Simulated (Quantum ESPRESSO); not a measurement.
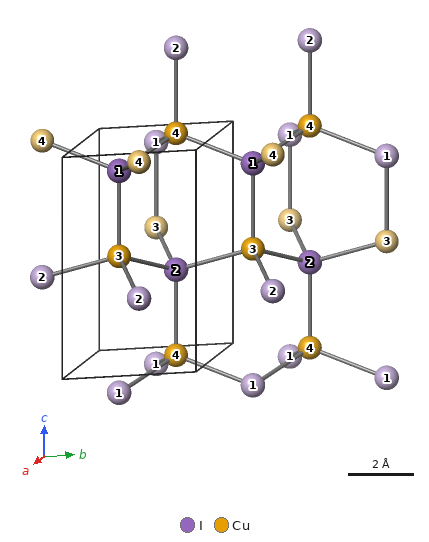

*The input geometry (ball-and-stick view of the cell of the calculation, repeated 1 × 2 × 1, seen slightly off an axis; neighbours outside the cell are drawn fainter; atoms are numbered from 1 in the order of the input). An atom can appear more than once, as a periodic image.*

Near neighbours in the periodic cell (some may lie outside the picture): I has 4 Cu at 2.62 to 2.73 Å; Cu has 4 I at 2.62 to 2.73 Å.

# CuI: band-structure run (part 1 of 2)

The run: band-structure run of CuI (P6₃mc, 4 atoms in the cell). Method and program: Kohn-Sham DFT of a periodic cell, PBEsol, GBRV 1.5 PBEsol, no spin polarisation (Quantum ESPRESSO 7.5).

The structure derives from an entry of the Crystallography Open Database.

The program's output
```
This program is part of the open-source Quantum ESPRESSO suite
     for quantum simulation of materials; please cite
         "P. Giannozzi et al., J. Phys.:Condens. Matter 21 395502 (2009);
         "P. Giannozzi et al., J. Phys.:Condens. Matter 29 465901 (2017);
         "P. Giannozzi et al., J. Chem. Phys. 152 154105 (2020);
          URL
     in publications or presentations arising from this work. More details at

     Message from routine setup:
     using ibrav=0 with symmetry is DISCOURAGED, use correct ibrav instead

     K-points division:     npool     =       2
     Subspace diagonalization in iterative solution of the eigenvalue problem:
     a serial algorithm will be used

     G-vector sticks info
     --------------------
     sticks:   dense  smooth     PW     G-vecs:    dense   smooth      PW
     Sum        2053    1027    295               123343    43713    6665

     Using Slab Decomposition

     bravais-lattice index     =            0
     lattice parameter (alat)  =       8.0000  a.u.
     unit-cell volume          =     769.7116 (a.u.)^3
     number of atoms/cell      =            4
     number of atomic types    =            2
     number of electrons       =        52.00
     number of Kohn-Sham states=           36
     kinetic-energy cutoff     =      56.0000  Ry
     charge density cutoff     =     448.0000  Ry
     scf convergence threshold =      8.0E-10
     mixing beta               =       0.5000
     number of iterations used =            8  plain     mixing
     Exchange-correlation= SLA  PW   PSX  PSC
                           (   1   4  10   8   0   0   0)

     celldm(1)=   8.000000  celldm(2)=   0.000000  celldm(3)=   0.000000
     celldm(4)=   0.000000  celldm(5)=   0.000000  celldm(6)=   0.000000

     crystal axes: (cart. coord. in units of alat)
               a(1) = (   1.018090   0.000000   0.000000 )
               a(2) = (  -0.509045   0.881692   0.000000 )
               a(3) = (   0.000000   0.000000   1.674770 )

     reciprocal axes: (cart. coord. in units 2 pi/alat)
               b(1) = (  0.982231  0.567092 -0.000000 )
               b(2) = (  0.000000  1.134183  0.000000 )
               b(3) = (  0.000000 -0.000000  0.597097 )

     PseudoPot. # 1 for I  read from file:
     i_pbesol_v1.uspp.F.UPF
     Pseudo is Ultrasoft + core correction, Zval =  7.0
     Generated by new atomic code, or converted to UPF format
     Using radial grid of  893 points,  6 beta functions with:
                l(1) =   0
                l(2) =   0
                l(3) =   1
                l(4) =   1
                l(5) =   2
                l(6) =   2
     Q(r) pseudized with  8 coefficients,  rinner =    1.500   1.500   1.500
                                                       1.500   1.500

     PseudoPot. # 2 for Cu read from file:
     cu_pbesol_v1.2.uspp.F.UPF
     Pseudo is Ultrasoft + core correction, Zval = 19.0
     Generated by new atomic code, or converted to UPF format
     Using radial grid of  867 points,  6 beta functions with:
                l(1) =   0
                l(2) =   0
                l(3) =   1
                l(4) =   1
                l(5) =   2
                l(6) =   2
     Q(r) pseudized with  8 coefficients,  rinner =    1.150   1.150   1.150
                                                       1.150   1.150

     atomic species   valence    mass     pseudopotential
     I                 7.00   126.90450     I ( 1.00)
     Cu               19.00    63.54600     Cu( 1.00)

     12 Sym. Ops. (no inversion) found ( 6 have fractional translation)

   Cartesian axes

     site n.     atom                  positions (alat units)
         1        I      tau(   1) = (   0.5090450   0.2938973   1.4821713  )
         2        I      tau(   2) = (  -0.0000000   0.5877945   0.6447864  )
         3        Cu     tau(   3) = (   0.5090450   0.2938973   0.8373849  )
         4        Cu     tau(   4) = (  -0.0000000   0.5877945   0.0000000  )

     number of k points=    24  Fermi-Dirac smearing, width (Ry)=  0.0037
                       cart. coord. in units 2pi/alat
        k(    1) = (   0.0000000   0.0000000   0.0000000), wk =   0.0102041
        k(    2) = (   0.0000000   0.0000000   0.1492742), wk =   0.0204082
        k(    3) = (   0.0000000   0.0000000  -0.2985485), wk =   0.0102041
        k(    4) = (   0.0000000   0.1620262   0.0000000), wk =   0.0612245
        k(    5) = (   0.0000000   0.1620262   0.1492742), wk =   0.1224490
        k(    6) = (   0.0000000   0.1620262  -0.2985485), wk =   0.0612245
        k(    7) = (   0.0000000   0.3240523   0.0000000), wk =   0.0612245
        k(    8) = (   0.0000000   0.3240523   0.1492742), wk =   0.1224490
        k(    9) = (   0.0000000   0.3240523  -0.2985485), wk =   0.0612245
        k(   10) = (   0.0000000   0.4860785   0.0000000), wk =   0.0612245
        k(   11) = (   0.0000000   0.4860785   0.1492742), wk =   0.1224490
        k(   12) = (   0.0000000   0.4860785  -0.2985485), wk =   0.0612245
        k(   13) = (   0.1403188   0.2430393   0.0000000), wk =   0.0612245
        k(   14) = (   0.1403188   0.2430393   0.1492742), wk =   0.1224490
        k(   15) = (   0.1403188   0.2430393  -0.2985485), wk =   0.0612245
        k(   16) = (   0.1403188   0.4050654   0.0000000), wk =   0.1224490
        k(   17) = (   0.1403188   0.4050654   0.1492742), wk =   0.2448980
        k(   18) = (   0.1403188   0.4050654  -0.2985485), wk =   0.1224490
        k(   19) = (   0.1403188   0.5670916   0.0000000), wk =   0.0612245
        k(   20) = (   0.1403188   0.5670916   0.1492742), wk =   0.1224490
        k(   21) = (   0.1403188   0.5670916  -0.2985485), wk =   0.0612245
        k(   22) = (   0.2806376   0.4860785   0.0000000), wk =   0.0612245
        k(   23) = (   0.2806376   0.4860785   0.1492742), wk =   0.1224490
        k(   24) = (   0.2806376   0.4860785  -0.2985485), wk =   0.0612245

     Dense  grid:   123343 G-vectors     FFT dimensions: (  60,  60,  96)

     Smooth grid:    43713 G-vectors     FFT dimensions: (  40,  40,  64)

     Initial potential from superposition of free atoms

     starting charge      49.9998, renormalised to      52.0000
     Starting wfcs are   34 randomized atomic wfcs +    2 random wfcs

     Self-consistent Calculation

     iteration #  1     ecut=    56.00 Ry     beta= 0.50
     Davidson diagonalization with overlap
     ethr =  1.00E-02,  avg # of iterations =  7.3

     total energy              =    -935.77577444 Ry
     estimated scf accuracy    <       2.86052603 Ry

     iteration #  2     ecut=    56.00 Ry     beta= 0.50
     Davidson diagonalization with overlap
     ethr =  5.50E-03,  avg # of iterations =  3.6

     total energy              =    -936.82095222 Ry
     estimated scf accuracy    <       4.87933650 Ry

     iteration #  3     ecut=    56.00 Ry     beta= 0.50
     Davidson diagonalization with overlap
     ethr =  5.50E-03,  avg # of iterations =  2.0

     total energy              =    -937.18345809 Ry
     estimated scf accuracy    <       0.39109662 Ry

     iteration #  4     ecut=    56.00 Ry     beta= 0.50
     Davidson diagonalization with overlap
     ethr =  7.52E-04,  avg # of iterations =  4.5

     total energy              =    -937.27628982 Ry
     estimated scf accuracy    <       0.08807879 Ry

     iteration #  5     ecut=    56.00 Ry     beta= 0.50
     Davidson diagonalization with overlap
     ethr =  1.69E-04,  avg # of iterations =  3.8

     total energy              =    -937.30926715 Ry
     estimated scf accuracy    <       0.05322133 Ry

     iteration #  6     ecut=    56.00 Ry     beta= 0.50
     Davidson diagonalization with overlap
     ethr =  1.02E-04,  avg # of iterations =  1.0

     total energy              =    -937.30821873 Ry
     estimated scf accuracy    <       0.02052088 Ry

     iteration #  7     ecut=    56.00 Ry     beta= 0.50
     Davidson diagonalization with overlap
     ethr =  3.95E-05,  avg # of iterations =  1.9

     total energy              =    -937.30621972 Ry
     estimated scf accuracy    <       0.00743739 Ry

     iteration #  8     ecut=    56.00 Ry     beta= 0.50
     Davidson diagonalization with overlap
     ethr =  1.43E-05,  avg # of iterations =  3.2

     total energy              =    -937.30769480 Ry
     estimated scf accuracy    <       0.00002296 Ry

     iteration #  9     ecut=    56.00 Ry     beta= 0.50
     Davidson diagonalization with overlap
     ethr =  4.42E-08,  avg # of iterations =  6.8

     total energy              =    -937.30777261 Ry
     estimated scf accuracy    <       0.00006998 Ry

     iteration # 10     ecut=    56.00 Ry     beta= 0.50
     Davidson diagonalization with overlap
     ethr =  4.42E-08,  avg # of iterations =  2.1

     total energy              =    -937.30777238 Ry
     estimated scf accuracy    <       0.00001135 Ry

     iteration # 11     ecut=    56.00 Ry     beta= 0.50
     Davidson diagonalization with overlap
     ethr =  2.18E-08,  avg # of iterations =  3.9

     total energy              =    -937.30777606 Ry
     estimated scf accuracy    <       0.00000337 Ry

     iteration # 12     ecut=    56.00 Ry     beta= 0.50
     Davidson diagonalization with overlap
     ethr =  6.48E-09,  avg # of iterations =  1.5

     total energy              =    -937.30777610 Ry
     estimated scf accuracy    <       0.00000116 Ry

     iteration # 13     ecut=    56.00 Ry     beta= 0.50
     Davidson diagonalization with overlap
     ethr =  2.23E-09,  avg # of iterations =  2.0

     total energy              =    -937.30777606 Ry
     estimated scf accuracy    <       0.00000050 Ry

     iteration # 14     ecut=    56.00 Ry     beta= 0.50
     Davidson diagonalization with overlap
     ethr =  9.69E-10,  avg # of iterations =  2.7

     total energy              =    -937.30777610 Ry
     estimated scf accuracy    <       0.00000008 Ry

     iteration # 15     ecut=    56.00 Ry     beta= 0.50
     Davidson diagonalization with overlap
     ethr =  1.56E-10,  avg # of iterations =  3.9

     total energy              =    -937.30777610 Ry
     estimated scf accuracy    <       0.00000007 Ry

     iteration # 16     ecut=    56.00 Ry     beta= 0.50
     Davidson diagonalization with overlap
     ethr =  1.27E-10,  avg # of iterations =  2.2

     total energy              =    -937.30777610 Ry
     estimated scf accuracy    <          5.0E-09 Ry

     iteration # 17     ecut=    56.00 Ry     beta= 0.50
     Davidson diagonalization with overlap
     ethr =  9.59E-12,  avg # of iterations =  4.7

     End of self-consistent calculation

          k = 0.0000 0.0000 0.0000 (  5431 PWs)   bands (ev):

  -104.9789-104.9789 -62.5686 -62.5686 -62.5686 -62.5686 -62.5516 -62.5515
    -7.8554  -7.3494   0.6983   2.4413   2.4413   2.4912   2.4912   2.6672
     4.2569   4.2569   4.3645   4.3645   4.4188   5.5046   5.5046   5.9448
     6.1086   6.1086   7.0912   7.9106  10.9141  10.9141  11.0633  11.9881
    11.9881  13.6541  14.0743  14.1651

          k = 0.0000 0.0000 0.1493 (  5456 PWs)   bands (ev):

  -104.9789-104.9789 -62.5686 -62.5686 -62.5686 -62.5686 -62.5516 -62.5515
    -7.7882  -7.4314   0.9559   2.3392   2.4464   2.4464   2.4816   2.4816
     4.2770   4.2770   4.3538   4.3538   4.5405   5.4134   5.5823   5.5823
     6.0090   6.0090   7.8338   8.0167  10.7606  10.9964  10.9964  11.7258
    11.7258  12.7566  14.1851  14.6289

          k = 0.0000 0.0000-0.2985 (  5468 PWs)   bands (ev):

  -104.9789-104.9789 -62.5686 -62.5686 -62.5686 -62.5686 -62.5515 -62.5515
    -7.6171  -7.6171   1.6120   1.6120   2.4618   2.4618   2.4618   2.4618
     4.3200   4.3200   4.3200   4.3200   4.8776   4.8776   5.7849   5.7849
     5.7849   5.7849   8.2255   8.2255  11.2827  11.2827  11.2827  11.2827
    11.2875  11.2875  14.7391  14.7391

          k = 0.0000 0.1620 0.0000 (  5457 PWs)   bands (ev):

  -104.9789-104.9789 -62.5686 -62.5686 -62.5686 -62.5686 -62.5516 -62.5515
    -7.7741  -7.3037   0.8211   2.1136   2.2020   2.4124   2.5140   2.6752
     4.2212   4.2495   4.3350   4.3706   4.4427   5.0673   5.3099   5.5077
     5.8345   5.9597   7.9193   8.6133  10.4698  11.2477  11.2690  11.8478
    12.5291  12.7790  13.4150  13.8787

          k = 0.0000 0.1620 0.1493 (  5454 PWs)   bands (ev):

  -104.9789-104.9789 -62.5686 -62.5686 -62.5686 -62.5686 -62.5516 -62.5515
    -7.7110  -7.3791   1.0213   1.9993   2.2067   2.4254   2.4971   2.5458
     4.2504   4.2702   4.3484   4.3561   4.5380   5.1278   5.2783   5.3929
     5.6749   5.8506   8.4032   8.7253  10.4082  10.9710  11.3734  11.3877
    12.2429  12.7461  13.8637  14.3290

          k = 0.0000 0.1620-0.2985 (  5444 PWs)   bands (ev):

  -104.9789-104.9789 -62.5686 -62.5686 -62.5686 -62.5686 -62.5515 -62.5515
    -7.5512  -7.5512   1.5142   1.5142   2.3545   2.3545   2.4592   2.4592
     4.3094   4.3094   4.3163   4.3163   4.8683   4.8683   5.3493   5.3493
     5.6090   5.6090   8.8982   8.8982  10.4599  10.4599  11.7078  11.7078
    11.7399  11.7399  14.9499  14.9499

          k = 0.0000 0.3241 0.0000 (  5441 PWs)   bands (ev):

  -104.9789-104.9789 -62.5687 -62.5687 -62.5686 -62.5686 -62.5516 -62.5515
    -7.5702  -7.2075   1.0287   1.5022   1.6305   2.3732   2.5342   2.6516
     4.1582   4.2580   4.2835   4.3813   4.4939   4.6072   4.9145   4.9516
     5.5225   5.6350   8.7044   8.8664  10.5427  11.0829  11.6659  12.4763
    12.9462  13.1278  13.8572  14.3348

          k = 0.0000 0.3241 0.1493 (  5443 PWs)   bands (ev):

  -104.9789-104.9789 -62.5687 -62.5687 -62.5686 -62.5686 -62.5515 -62.5515
    -7.5199  -7.2636   0.9733   1.3530   1.9118   2.3957   2.5093   2.5986
     4.2020   4.2756   4.3331   4.3613   4.5083   4.6779   4.8526   5.0402
     5.4359   5.5187   8.5680   9.0882  10.3951  10.8258  11.9587  12.1872
    12.8250  13.4673  13.5125  14.6124

          k = 0.0000 0.3241-0.2985 (  5448 PWs)   bands (ev):

  -104.9789-104.9789 -62.5687 -62.5687 -62.5686 -62.5686 -62.5515 -62.5515
    -7.3947  -7.3947   1.0788   1.0788   2.3545   2.3545   2.4513   2.4513
     4.2905   4.2905   4.3176   4.3176   4.6753   4.6753   5.0246   5.0246
     5.2658   5.2658   8.9469   8.9469  10.3233  10.3233  12.3127  12.3127
    12.6743  12.6743  14.6870  14.6870

          k = 0.0000 0.4861 0.0000 (  5442 PWs)   bands (ev):

  -104.9789-104.9789 -62.5687 -62.5687 -62.5686 -62.5686 -62.5515 -62.5515
    -7.3652  -7.1546   0.7242   1.0843   1.7994   2.3482   2.5096   2.5380
     4.1751   4.2441   4.3007   4.3918   4.3941   4.4796   4.5777   4.7034
     5.2251   5.3789   8.6935   8.8851  10.1598  11.5900  11.6648  12.6956
    13.3428  14.6405  15.2799  15.4092

          k = 0.0000 0.4861 0.1493 (  5445 PWs)   bands (ev):
```

Cost: the PBEsol band structure behind this (4 atoms in its input) took 4.5 min of wall time on 2 MPI ranks of Arm Neoverse V1. The host was shared with other jobs, which can slow a run.
